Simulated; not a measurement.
## Geometry relaxation, with input and output: Co$_{4}$NO$_{4}$ (part 1 of 3)

- system: Co$_{4}$NO$_{4}$ (slab, 9 atoms in the cell)
- method: DFT PBEsol, scalar-relativistic, plane waves, PAW, spin-polarised

The structure derives from an entry of the Crystallography Open Database. The input holds or restrains some coordinates. Forces given for the steps count only the free coordinates. It belongs to a series of runs on one base structure; here: N put at a top Co site. Figures and captions count atoms from 1; the log counts them from 0 in places.

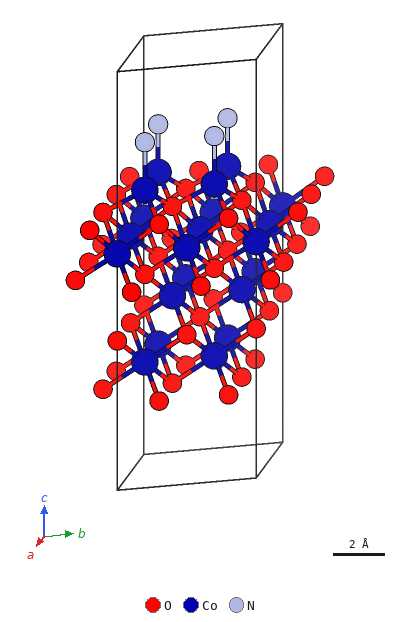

**Figure 1.** The input geometry (ball-and-stick view of the 2 × 2 repeat of the cell, with the vacuum cut short, seen slightly off an axis; bonded neighbours outside the cell are drawn too). An atom can appear more than once, as a periodic image. Near neighbours in the periodic cell (some may lie outside the picture): O has 3 Co at 2.08 Å; Co has 6 O at 2.07 to 2.14 Å; O has 6 Co at 1.97 to 2.14 Å; Co has 1 N at 1.98 Å and 3 O at 1.97 Å; N has 1 Co at 1.98 Å.

**The input**
```yaml
crystal:
  lattice:
    - [2.9464519439, 0.0, 0.0]
    - [-1.4732259719, 2.5517022344, 0.0]
    - [0.0, 0.0, 27.4201877831]
  atoms:
    - { symbol: O, position: [0.3333333333, 0.6666666667, 0.3099905831], spin: 0.11 }
    - { symbol: Co, position: [0.6666666667, 0.3333333333, 0.3538591364], spin: 0.15 }
    - { symbol: O, position: [0.0, 0.0, 0.3977276897], spin: 0.13 }
    - { symbol: Co, position: [0.3333333333, 0.6666666667, 0.441596243], spin: 2.59 }
    - { symbol: O, position: [0.6666666667, 0.3333333333, 0.4858723491], spin: 0.35 }
    - { symbol: Co, position: [0.0, 0.0, 0.52864957], spin: 2.62 }
    - { symbol: O, position: [0.3333333333, 0.6666666667, 0.576006873], spin: 0.36 }
    - { symbol: Co, position: [0.6666666667, 0.3333333333, 0.6123765909], spin: 2.35 }
    - { symbol: "N", position: [0.6666666667, 0.3333333333, 0.684586162], spin: 3.0 }
basis:
  ecutwfc: 420
kpoints:
  mp_grid: { grid: [12, 12, 1] }
hamiltonian:
  xc: pbesol
scf:
  occupations: { method: gaussian, width: 0.1 }
output:
  forces: true
  eigenvalues: true
  populations: true
magnetization:
  spin_polarized: true
relax:
  adjacent_minimum: "off"
  f_tol: 0.03
  max_steps: 70
  constraints: [{ sites: [0, 1, 2, 3] }]
efield:
  axis: 3
  dipole_correction: true
  ramp_width: 0.04
```

Launched with:
```bash
dft run input.yaml --threads 2 --pin off --max-ram 5120MiB --backend cpu --events-out ev --progress --plain --runs-dir out
```

**Log**
```
Engine: dft, x86_64-unknown-linux-gnu
Pseudopotentials: kind: paw
Pseudopotential: O, paw, valence charge 6, recommended cutoff 420 eV (normal), O.paw
Pseudopotential: Co, paw, valence charge 17, recommended cutoff 420 eV (normal), Co.paw
Pseudopotential: N, paw, valence charge 5, recommended cutoff 420 eV (normal), N.paw
Functional definition: PBEsol
  exchange = pbesol_x
  correlation = pbesol_c
Crystal: 9 atoms, lattice volume = 206.158 Å³
Basis set: ecut = 420 eV, 3943 PW (Γ), exchange–correlation on 40×40×384 points (8 copies of the dense FFT grid, shifted against one another)
Bands: 66, of which v1, the nominal top of the filled ones, is band 49 counted from 1 (48 counted from 0)
Symmetry: 6 space group operations
k-points: 19 of 144 (time reversal used)
Non-local potential: O, projectors of the file, l = 0: 2, l = 1: 2, l = 2: 1
Non-local potential: Co, projectors of the file, l = 0: 3, l = 1: 2, l = 2: 3, l = 3: 1
Non-local potential: N, projectors of the file, l = 0: 2, l = 1: 2, l = 2: 1
PAW form: soft (Blöchl's): semilocal exchange-correlation on the pseudo side does not see the compensation charge
PAW frozen core: O, regenerated for the run's functional, and the local potential with it (the file was generated under x = pbe(κ = 0.804, μ = 0.2195149727645171), c = pbe(β = 0.06672455060314922))
PAW frozen core: Co, regenerated for the run's functional, and the local potential with it (the file was generated under x = pbe(κ = 0.804, μ = 0.2195149727645171), c = pbe(β = 0.06672455060314922))
PAW frozen core: N, regenerated for the run's functional, and the local potential with it (the file was generated under x = pbe(κ = 0.804, μ = 0.2195149727645171), c = pbe(β = 0.06672455060314922))
PAW one-centre angular grid: O, 110 points (default); XC on 64 Gauss nodes
PAW one-centre angular grid: Co, 590 points (default); XC on 64 Gauss nodes
PAW one-centre angular grid: N, 110 points (default); XC on 64 Gauss nodes
Initial density: superposition of atomic densities (neutral atoms: chi_scale 0, normalization atom)
Starting moments: Σ|m| = 11.66 μB on 9 of 9 sites
Initial wavefunctions: pseudopotential atomic-orbital guess
Functional: x = pbesol(κ = 0.804, μ = 0.12345679012345678), c = pbesol(β = 0.046)
SCF iter   1: F=—  HF=-22971.135097 eV  |F-HF|=—  |Δ(HF+E_count)|=         —  Δρ=4.22e-2 (↑2.59e-2 ↓4.22e-2)  dr2=8.61e0  dr2_m=1.17e0  M=10.590 μB ∫|m|=10.634 μB  β_m=1.00  ethr=3.10e-3  p=-0.000 e·Å  D=-6.54e-6 V/Å  ΔV_dip=0.00 eV  dr2_dipole=2.84e-1  V_vac-E_F(+/−)=5.97/5.97 eV  ⟨swp⟩=8.0  Hψ=11393  notcnv=0  defer=93
Mixer restart at iter 1: flushing history
efield: sawtooth ramp at fractional position 0.9773 (placed from the atoms, in the widest stretch of the axis that holds none; the zero of the levels goes with the place), width 0.0400; the density the first Hamiltonian is built on has a dipole p = -0.000 e·Å; the dipole correction subtracts the counter field D = -6.54e-6 V/Å, which shifts the + side's vacuum level by +0.00 eV against the − side's; the planar-averaged density in the ramp window peaks in size at 1.3e-5 e/Å³
preconditioner: auto → LDOS  [metal: Δε(μ)=0.010 eV  Ē_g=10.650 eV  σ=0.100 eV  W_gap=0.05  n_scr=20 (ndim 8)  ℏωp=20.9 eV  f_vac=0.544  D(μ)=12.30/eV (n_scr^D=142)]
spin=Collinear: LDOS preconditioning applied to the charge; magnetization (m = ρ↑ − ρ↓) channel mixes plain (no charge-response kernel on spin).
SCF iter   2: F=—  HF=-22976.618090 eV  |F-HF|=—  |Δ(HF+E_count)|=    5.48e0  Δρ=2.10e-2 (↑1.81e-2 ↓2.10e-2)  dr2=5.30e0  dr2_m=5.54e-2  M=10.245 μB ∫|m|=10.320 μB  β_m=0.39  ethr=3.10e-3  p=-0.006 e·Å  D=-5.29e-3 V/Å  ΔV_dip=0.15 eV  dr2_dipole=3.48e-1  V_vac-E_F(+/−)=6.46/6.31 eV  ⟨swp⟩=2.1  Hψ=4060  notcnv=0  defer=304
density mixer auto → msr1: a metal under ldos (density of states about μ 3.29 of a free-electron gas's, 20 screened modes)
SCF iter   3: F=—  HF=-22980.752437 eV  |F-HF|=—  |Δ(HF+E_count)|=    4.13e0  Δρ=1.86e-2 (↑1.86e-2 ↓1.08e-2)  dr2=6.65e-1  dr2_m=3.08e-1  M=9.772 μB ∫|m|=9.886 μB  β_m=0.69  ethr=3.10e-3  p=-0.013 e·Å  D=-1.18e-2 V/Å  ΔV_dip=0.32 eV  dr2_dipole=1.39e-2  V_vac-E_F(+/−)=7.34/7.02 eV  ⟨swp⟩=2.0  Hψ=3515  notcnv=0  defer=303
SCF iter   4: F=—  HF=-22981.990655 eV  |F-HF|=—  |Δ(HF+E_count)|=    1.24e0  Δρ=5.71e-3 (↑5.71e-3 ↓4.27e-3)  dr2=1.15e-1  dr2_m=3.05e-2  M=9.633 μB ∫|m|=9.713 μB  β_m=0.79  ethr=6.85e-4  p=0.002 e·Å  D=2.10e-3 V/Å  ΔV_dip=-0.06 eV  dr2_dipole=3.52e-2  V_vac-E_F(+/−)=7.83/7.89 eV  ⟨swp⟩=2.7  Hψ=4448  notcnv=0  defer=297
SCF iter   5: F=—  HF=-22982.092210 eV  |F-HF|=—  |Δ(HF+E_count)|=         —  Δρ=6.36e-3 (↑5.18e-3 ↓6.36e-3)  dr2=1.38e-2  dr2_m=5.86e-2  M=9.289 μB ∫|m|=9.363 μB  β_m=0.79  ethr=1.19e-4  p=-0.009 e·Å  D=-7.69e-3 V/Å  ΔV_dip=0.21 eV  dr2_dipole=5.04e-4  V_vac-E_F(+/−)=8.04/7.83 eV  ⟨swp⟩=2.2  Hψ=4308  notcnv=0  defer=297
SCF iter   6: F=—  HF=-22982.097452 eV  |F-HF|=—  |Δ(HF+E_count)|=   5.24e-3  Δρ=3.70e-3 (↑3.70e-3 ↓3.02e-3)  dr2=5.08e-3  dr2_m=1.95e-2  M=9.153 μB ∫|m|=9.226 μB  β_m=0.90  ethr=1.43e-5  p=-0.006 e·Å  D=-5.18e-3 V/Å  ΔV_dip=0.14 eV  dr2_dipole=1.21e-4  V_vac-E_F(+/−)=8.04/7.90 eV  ⟨swp⟩=2.9  Hψ=4941  notcnv=0  defer=297
SCF iter   7: F=—  HF=-22982.101118 eV  |F-HF|=—  |Δ(HF+E_count)|=   3.67e-3  Δρ=2.15e-3 (↑2.15e-3 ↓2.12e-3)  dr2=9.83e-3  dr2_m=4.78e-3  M=9.073 μB ∫|m|=9.145 μB  β_m=0.95  ethr=5.24e-6  p=-0.008 e·Å  D=-7.19e-3 V/Å  ΔV_dip=0.20 eV  dr2_dipole=8.14e-4  V_vac-E_F(+/−)=8.02/7.83 eV  ⟨swp⟩=3.0  Hψ=5384  notcnv=0  defer=297
SCF iter   8: F=—  HF=-22982.099894 eV  |F-HF|=—  |Δ(HF+E_count)|=   1.22e-3  Δρ=1.34e-3 (↑1.11e-3 ↓1.34e-3)  dr2=7.73e-3  dr2_m=1.93e-3  M=8.985 μB ∫|m|=9.057 μB  β_m=0.97  ethr=5.24e-6  p=-0.007 e·Å  D=-5.84e-3 V/Å  ΔV_dip=0.16 eV  dr2_dipole=2.96e-3  V_vac-E_F(+/−)=8.02/7.86 eV  ⟨swp⟩=2.8  Hψ=5088  notcnv=0  defer=297
SCF iter   9: F=—  HF=-22982.099947 eV  |F-HF|=—  |Δ(HF+E_count)|=   5.21e-5  Δρ=6.92e-4 (↑6.92e-4 ↓6.68e-4)  dr2=1.63e-3  dr2_m=5.52e-4  M=8.981 μB ∫|m|=9.052 μB  β_m=0.91  ethr=5.24e-6  p=-0.006 e·Å  D=-4.91e-3 V/Å  ΔV_dip=0.13 eV  dr2_dipole=2.74e-4  V_vac-E_F(+/−)=8.01/7.87 eV  ⟨swp⟩=2.2  Hψ=4227  notcnv=0  defer=297
SCF iter  10: F=—  HF=-22982.099803 eV  |F-HF|=—  |Δ(HF+E_count)|=   1.43e-4  Δρ=4.27e-4 (↑4.27e-4 ↓2.92e-4)  dr2=4.04e-4  dr2_m=8.35e-5  M=8.985 μB ∫|m|=9.056 μB  β_m=0.82  ethr=1.68e-6  p=-0.005 e·Å  D=-4.34e-3 V/Å  ΔV_dip=0.12 eV  dr2_dipole=9.06e-6  V_vac-E_F(+/−)=8.00/7.89 eV  ⟨swp⟩=2.8  Hψ=4683  notcnv=0  defer=297
SCF iter  11: F=—  HF=-22982.099692 eV  |F-HF|=—  |Δ(HF+E_count)|=   1.12e-4  Δρ=1.44e-4 (↑1.41e-4 ↓1.44e-4)  dr2=1.11e-4  dr2_m=2.46e-5  M=8.988 μB ∫|m|=9.059 μB  β_m=0.91  ethr=4.16e-7  p=-0.005 e·Å  D=-4.80e-3 V/Å  ΔV_dip=0.13 eV  dr2_dipole=2.24e-5  V_vac-E_F(+/−)=8.00/7.87 eV  ⟨swp⟩=2.8  Hψ=4640  notcnv=0  defer=297
SCF iter  12: F=—  HF=-22982.099708 eV  |F-HF|=—  |Δ(HF+E_count)|=   1.65e-5  Δρ=1.40e-4 (↑1.40e-4 ↓7.36e-5)  dr2=2.63e-5  dr2_m=1.49e-5  M=8.987 μB ∫|m|=9.058 μB  β_m=0.95  ethr=1.14e-7  p=-0.005 e·Å  D=-4.67e-3 V/Å  ΔV_dip=0.13 eV  dr2_dipole=4.63e-6  V_vac-E_F(+/−)=8.01/7.88 eV  ⟨swp⟩=2.0  Hψ=3408  notcnv=0  defer=297
SCF iter  13: F=—  HF=-22982.099711 eV  |F-HF|=—  |Δ(HF+E_count)|=   2.69e-6  Δρ=5.41e-5 (↑3.82e-5 ↓5.41e-5)  dr2=8.16e-6  dr2_m=1.37e-6  M=8.983 μB ∫|m|=9.055 μB  β_m=0.88  ethr=2.71e-8  p=-0.005 e·Å  D=-4.81e-3 V/Å  ΔV_dip=0.13 eV  dr2_dipole=2.23e-7  V_vac-E_F(+/−)=8.01/7.88 eV  ⟨swp⟩=2.8  Hψ=4367  notcnv=0  defer=297
SCF iter  14: F=—  HF=-22982.099711 eV  |F-HF|=—  |Δ(HF+E_count)|=   2.03e-7  Δρ=7.39e-5 (↑2.58e-5 ↓7.39e-5)  dr2=3.66e-5  dr2_m=1.76e-6  M=8.984 μB ∫|m|=9.056 μB  β_m=0.76  ethr=8.42e-9  p=-0.006 e·Å  D=-4.84e-3 V/Å  ΔV_dip=0.13 eV  dr2_dipole=7.88e-6  V_vac-E_F(+/−)=8.01/7.88 eV  ⟨swp⟩=2.2  Hψ=4308  notcnv=0  defer=297
SCF iter  15: F=-22982.099699 eV  HF=-22982.099711 eV  |F-HF|=1.17e-5  |Δ(HF+E_count)|=   2.27e-7  Δρ=3.02e-5 (↑1.01e-5 ↓3.02e-5)  dr2=9.66e-6  dr2_m=3.99e-7  M=8.984 μB ∫|m|=9.055 μB  ethr=8.42e-9  p=-0.006 e·Å  D=-4.86e-3 V/Å  ΔV_dip=0.13 eV  dr2_dipole=2.51e-6  V_vac-E_F(+/−)=8.01/7.88 eV  ⟨swp⟩=16.2  Hψ=13873  notcnv=0
SCF 1 converged in 15 iterations: F = -22982.099699 eV  dr2 = 9.66e-6
  greatest PAW one-centre occupation: 1.004 electrons in one spin orbital (limit 2), on the Co atom at site 5 (counted from 0), in its partial waves of l = 1
relax step   1: F+E_penalty+E_count = -22982.09969931 eV  Δ(F+E_penalty+E_count) = +0.000e0 eV  max|allowed force component| = 4.313e0 eV/Å  Δτ_max = 0.0000 Å  (15 SCF iters, dr2 threshold 2.25e-5 eV, accepted)
Initial density: handed on by an earlier stage of this run
Starting moments: Σ|m| = 11.66 μB on 9 of 9 sites; this step starts from the density that it was given
Initial wavefunctions: those handed on with the density
iter 1 solved again at ethr=1.14e-3 eV; its pass at ethr=3.10e-3 eV (dr2=1.10e0 eV) is discarded
```

Cost: the PBEsol relaxation behind this (9 atoms in its input) took 5 min of wall time on 2 threads of Intel Xeon Platinum 8259CL (Skylake/Cascade Lake), with a peak memory of 0.83 GiB. The host was shared, and the program was a development build.
